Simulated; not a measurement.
**Run report: Si$_{4}$H$_{11}$OF, single-point calculation**

Si$_{4}$H$_{11}$OF, computed with RKS PBE0-D4/def2-TZVPP.

The geometry is a transition state. The reaction was set up to form Si1–O7 and Si2–H6 and to break Si1–Si2 and H6–O7 (atoms counted from 1 in the order of the input); sticks are drawn by distance alone. The geometry comes from this level: PBE0-D4/def2-TZVP.

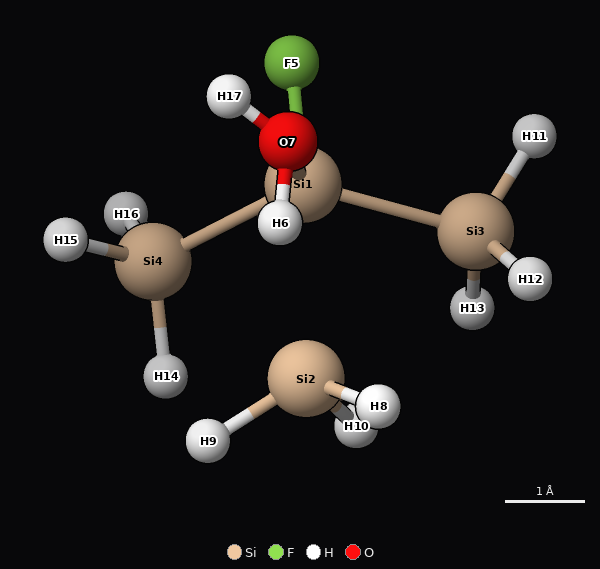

Fig. 1: The structure (ball-and-stick view, seen at a tilt; atoms are numbered from 1 in the order of the input). Bond lengths as drawn: F–Si 1.64 Å, H–O 0.97 to 1.07 Å, H–Si 1.48 to 1.50 Å, O–Si 1.84 Å and Si–Si 2.34 Å.

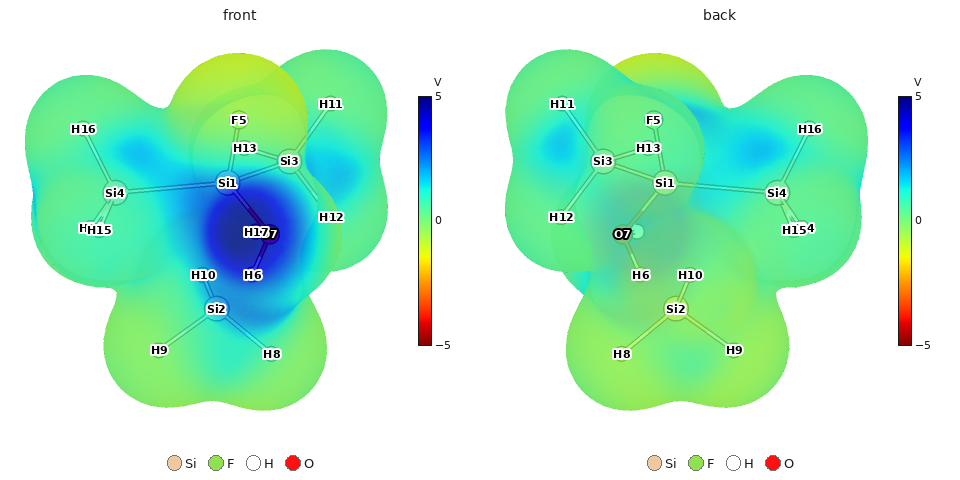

Fig. 2: The molecular electrostatic potential painted on the density surface at 0.004 e/bohr³, seen at a tilt and from behind; red is negative and blue positive.

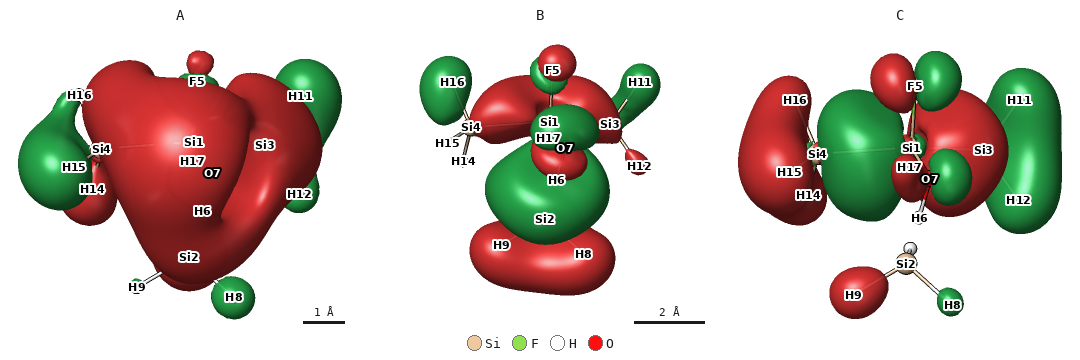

Fig. 3: Three frontier orbitals at ±0.05 Å⁻³ᐟ² (green and red are the two phases). C is the HOMO−1 (−8.03 eV). By Hirshfeld shares it lies mainly on Si1 (30 %), Si4 (20 %) and Si3 (20 %). B is the HOMO (−6.31 eV). Its weight (Hirshfeld) is mainly on Si2 (40 %), Si1 (15 %), O7 (10 %) and H6 (10 %). A is the LUMO (−1.08 eV). By Hirshfeld shares it lies mainly on Si1 (25 %), Si4 (15 %), Si3 (15 %) and H17 (10 %). The HOMO–LUMO gap is 5.23 eV between the orbital energies.

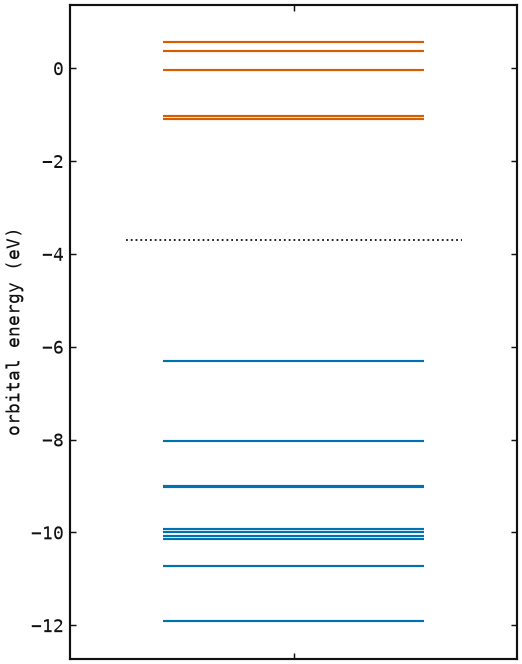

Fig. 4: Orbital energies near the frontier; the dotted line parts filled from empty levels, and levels within 0.02 eV of each other stand side by side. Highest filled −6.31 eV, lowest empty −1.08 eV, 5.23 eV apart.

These pictures come from the run below.

Input file:
```yaml
crystal:
  periodic: [false, false, false]
  atoms:
    - {symbol: Si, position_ang: [-0.251802, 0.954950, -0.016145]}
    - {symbol: Si, position_ang: [1.128078, -1.538805, 0.302415]}
    - {symbol: Si, position_ang: [0.094827, 0.534430, -2.292806]}
    - {symbol: Si, position_ang: [-1.812109, -0.146687, 1.328279]}
    - {symbol: F, position_ang: [-0.793347, 2.498681, 0.042283]}
    - {symbol: H, position_ang: [1.483672, 0.399551, 0.966445]}
    - {symbol: O, position_ang: [1.286265, 1.448888, 0.858164]}
    - {symbol: H, position_ang: [2.524794, -1.848583, -0.149567]}
    - {symbol: H, position_ang: [0.861950, -2.428279, 1.478390]}
    - {symbol: H, position_ang: [0.249662, -2.069257, -0.791918]}
    - {symbol: H, position_ang: [-0.040350, 1.806439, -3.054341]}
    - {symbol: H, position_ang: [1.439819, -0.044088, -2.541605]}
    - {symbol: H, position_ang: [-0.949461, -0.419828, -2.747204]}
    - {symbol: H, position_ang: [-1.882984, -1.593319, 1.008162]}
    - {symbol: H, position_ang: [-1.353040, 0.025561, 2.736551]}
    - {symbol: H, position_ang: [-3.166264, 0.459031, 1.199793]}
    - {symbol: H, position_ang: [1.180190, 1.961516, 1.673103]}
basis:
  gaussian: {orbitals: def2-TZVPP}
hamiltonian: {xc: pbe0, dispersion: d4}
output: {orbitals: {seedname: orbitals}}
```

Run as:
```bash
dft run in.yaml --threads 4 --pin off --events-out ev --progress --plain --max-ram 41984MiB --backend cuda --devices 0, --max-vram 37GiB
```

Log:
```
Functional definition: PBE0
  name "PBE0"
  cite "Adamo & Barone, J. Chem. Phys. 110, 6158 (1999) doi:10.1063/1.478522"
  cite "Perdew, Burke & Ernzerhof, Phys. Rev. Lett. 77, 3865 (1996) doi:10.1103/PhysRevLett.77.3865"
  parent pbe
  parameter a = 0.25
  parameter kappa = 0.804
  parameter beta = 0.06672455060314922
  exchange = (1 - a)*pbe_x(kappa = kappa, mu = beta*pi^2/3) + a*exact_x
  correlation = pbe_c(beta = beta)
2120 factors; their error is unknown
mean field evaluation 1: about -36434.2576 eV, gradient 5.2e1 eV
mean field evaluation 2: about -36430.0491 eV, gradient 7.5e1 eV
mean field evaluation 4: about -36438.5333 eV, gradient 2.4e0 eV
mean field evaluation 8: about -36438.5486 eV, gradient 4.9e-2 eV
mean field evaluation 16: about -36438.6250 eV, gradient 4.2e-5 eV
mean field -36438.62495947 eV, -1339.0947682736 hartree, gradient 4.2e-5 eV, S^2 0.000000; 0 other end points of the search recorded, 0 dependent functions left out
reference -36438.62500395 eV, -1339.0947699079 hartree; 42, 42 occupied and 342, 342 virtual orbitals, 2120 factors
Total energy: -36439.08089674 eV, -1339.1115236589 hartree
```

Results in brief:

- outcome: converged
- total energy: −36439.0809 eV
- mean-field energy: −36438.6250 eV
- dispersion energy: −0.4559 eV
- SCF solution under orbital rotations: stable
- HOMO: −6.31 eV
- LUMO: −1.08 eV
- hardware: 4 CPU threads and a GPU, shared host
- wall time: 3.1 s (CPU time 4.2 s)
- peak memory: 0.88 GiB

Hardware: one NVIDIA H100 GPU, with 4 threads of AMD EPYC 7R13. The machine and GPU were shared with other jobs. The program was a development build.
